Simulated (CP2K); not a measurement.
**COF2 (carbonyl fluoride) at PM3**

Aim: the vertical electron affinity of COF2 (carbonyl fluoride) at PM3, from 2 runs. 

The calculation is run with CP2K 2026.2.

3 further runs of the same task are left out: 3 set aside as unsound or not needed.

**What was measured.**

From NIST CCCBDB, for the gas: dipole moment 0.95 D.

The runs below are set against these values where they give the same quantity.

### Step 1. The molecule

The species is COF2 (4 atoms), meant as a singlet with charge 0. As SMILES, `O=C(F)F`. The shape is that of a PBE0-D4/def2-TZVP optimisation.

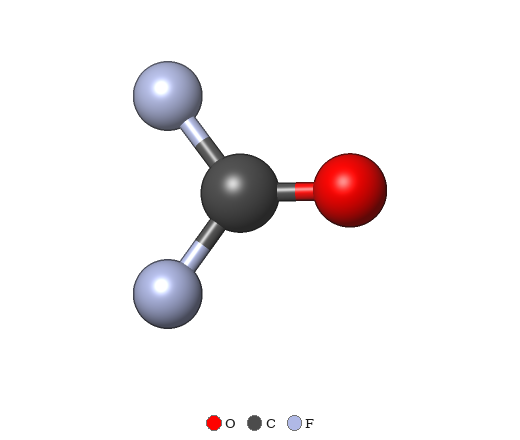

The structure, seen from a chosen angle (oxygen red, carbon dark grey, fluorine light blue).

### Step 2. The energy at PM3

Contents of qs.inp:

```
&GLOBAL
  PROJECT qs
  RUN_TYPE ENERGY
  PRINT_LEVEL MEDIUM
&END GLOBAL

&FORCE_EVAL
  METHOD QS
  &DFT
    CHARGE 0
    MULTIPLICITY 1
    # Quickstep
    &QS
      METHOD PM3
      EPS_DEFAULT 1.0E-10
      &SE
        &COULOMB
          CUTOFF [angstrom] 50
          RC_RANGE [angstrom] 0
        &END COULOMB
        &EXCHANGE
          CUTOFF [angstrom] 50
          RC_RANGE [angstrom] 0
        &END EXCHANGE
      &END SE
    &END QS
    &POISSON
      PERIODIC NONE
      POISSON_SOLVER ANALYTIC
    &END POISSON
    # self-consistent field
    &SCF
      SCF_GUESS ATOMIC
      EPS_SCF 1.0E-06
      MAX_SCF 40
      &OT ON
        MINIMIZER DIIS
        PRECONDITIONER FULL_ALL
      &END OT
      &OUTER_SCF
        EPS_SCF 1.0E-06
        MAX_SCF 8
      &END OUTER_SCF
    &END SCF
    &PRINT
      &MOMENTS
        PERIODIC F
        REFERENCE COM
        MAX_MOMENT 1
      &END MOMENTS
      &MO_CUBES
        NLUMO 3
        NHOMO -1
        WRITE_CUBE F
      &END MO_CUBES
      &HIRSHFELD OFF
      &END HIRSHFELD
    &END PRINT
  &END DFT
  # structure
  &SUBSYS
    # box in angstrom
    &CELL
      ABC [angstrom] 14.1 13.8 13
      PERIODIC NONE
    &END CELL
    &COORD
      O      6.005925     6.658085     6.736555
      C      7.156755     6.803855     6.594015
      F      8.094075     5.988815     7.007315
      F      7.737575     7.811185     5.992685
    &END COORD
  &END SUBSYS
&END FORCE_EVAL
```

Command:

```bash
OMP_NUM_THREADS=1 cp2k.psmp -i qs.inp > qs.out 2>&1
```

The log of the run:

```text
CP2K| version string:                                       CP2K version 2026.2
[...]
 GLOBAL| Method name                                                        CP2K
[...]
 GLOBAL| Run type                                                         ENERGY
[...]
                             - Atoms:                                          4
[...]
                             - Spherical basis functions:                     16
[...]
 Number of electrons:                                                         24
[...]
     1 OT DIIS     0.15E+00    0.0     0.47353530       -44.1809207180 -4.42E+01
[...]
     9 OT DIIS     0.15E+00    0.0     0.00000034       -47.5277535679 -9.22E-11
  *** SCF run converged in     9 steps ***
  Core-core repulsion energy [eV]:                           1449.10176062021264
  Core Hamiltonian energy [eV]:                             -2205.01531034773870
  Two-electron integral energy [eV]:                        -1074.76479289572944
  Electronic energy [eV]:                                   -2742.39770679560343
  Total energy [eV]:                                        -1293.29594617539055
  Atomic reference energy [eV]:                              1287.23797089446566
  Heat of formation [kcal/mol]:                              -139.70023979865650
[...]
 SE_DIPOLE| Moment [Debye]         -0.88106327      -0.11161984       0.10913879
 SE_DIPOLE| Derivative [a.u.]       0.00000000       0.00000000       0.00000000
 *** WARNING in qs_scf_post_se.F:140 :: Printing of MO cube files not ***
 *** implemented for Semi-Empirical method.                           ***
 ENERGY| Total FORCE_EVAL ( QS ) energy [hartree]            -47.527753567879813
[...]
```

Wall time 0.62 s (1 thread of Arm Neoverse V1, shared host).

### Step 3. The doublet anion at the same level

Contents of calc.inp:

```
&FORCE_EVAL
    METHOD Quickstep
    &DFT
        CHARGE -1
        MULTIPLICITY 2
        LSD T
        # Quickstep
        &QS
            METHOD PM3
            EPS_DEFAULT 1.0E-10
            &SE
                &COULOMB
                    CUTOFF [angstrom] 50
                    RC_RANGE [angstrom] 0
                &END
                &EXCHANGE
                    CUTOFF [angstrom] 50
                    RC_RANGE [angstrom] 0
                &END
            &END
        &END
        &POISSON
            PERIODIC NONE
            POISSON_SOLVER ANALYTIC
        &END
        &SCF
            SCF_GUESS ATOMIC
            EPS_SCF 1.0E-06
            MAX_SCF 40
            &OT
                MINIMIZER DIIS
                PRECONDITIONER FULL_ALL
            &END
            &OUTER_SCF
                EPS_SCF 1.0E-06
                MAX_SCF 8
            &END
        &END
        # extra output
        &PRINT
            &MOMENTS
                PERIODIC F
                REFERENCE COM
                MAX_MOMENT 1
            &END
            &MO_CUBES
                NLUMO 3
                NHOMO -1
                WRITE_CUBE F
            &END
            &HIRSHFELD OFF
            &END
        &END
    &END
    # structure
    &SUBSYS
        &CELL
            ABC 14.1 13.8 13
            PERIODIC NONE
        &END
        &COORD
            O      6.005925     6.658085     6.736555
            C      7.156755     6.803855     6.594015
            F      8.094075     5.988815     7.007315
            F      7.737575     7.811185     5.992685
        &END
    &END
&END

&GLOBAL
    PROJECT_NAME calc
    RUN_TYPE ENERGY
    PRINT_LEVEL MEDIUM
&END
```

Command:

```bash
OMP_NUM_THREADS=1 cp2k.psmp -i calc.inp > calc.out 2>&1
```

The log of the run:

```text
CP2K| version string:                                       CP2K version 2026.2
[...]
 GLOBAL| Method name                                                        CP2K
[...]
 GLOBAL| Run type                                                         ENERGY
[...]
                             - Atoms:                                          4
[...]
                             - Spherical basis functions:                     16
[...]
 Number of electrons:                                                         13
[...]
     1 OT DIIS     0.15E+00    0.0     0.21816291       -44.5228020444 -4.45E+01
[...]
     6 OT DIIS     0.15E+00    0.0     0.00000076       -47.5288820972 -2.78E-09
  *** SCF run converged in     6 steps ***
  Core-core repulsion energy [eV]:                           1449.10176062021264
  Core Hamiltonian energy [eV]:                             -2257.22196336027082
  Two-electron integral energy [eV]:                         -970.41290456233139
  Electronic energy [eV]:                                   -2742.42841564143691
  Total energy [eV]:                                        -1293.32665502122381
  Atomic reference energy [eV]:                              1287.23797089446566
  Heat of formation [kcal/mol]:                              -140.40840266296502
[...]
 SE_DIPOLE| Moment [Debye]         -2.56762599      -0.32525966       0.31797835
 SE_DIPOLE| Derivative [a.u.]       0.00000000       0.00000000       0.00000000
 *** WARNING in qs_scf_post_se.F:140 :: Printing of MO cube files not ***
 *** implemented for Semi-Empirical method.                           ***
 ENERGY| Total FORCE_EVAL ( QS ) energy [hartree]            -47.528882097248079
[...]
```

Wall time 0.91 s (1 thread of Arm Neoverse V1, shared host).

### Step 4. Results

At PM3:

```
                                         quantity            value
                       singlet COF2: total energy     -47.52775 Eh
                      singlet COF2: dipole moment           0.89 D
                  singlet COF2: heat of formation  -139.7 kcal/mol
                      doublet anion: total energy     -47.52888 Eh
                 doublet anion: heat of formation  -140.4 kcal/mol
vertical electron affinity (to the doublet anion)         0.031 eV
```

**Reading.** At fixed nuclei the extra electron is bound by 0.03 eV (3.0 kJ/mol). A minimal valence basis can't be trusted even for the sign of an electron affinity. Experiment gives 0.95 D for the dipole moment (NIST CCCBDB), so the computed value is 0.06 D (6 %) too low.
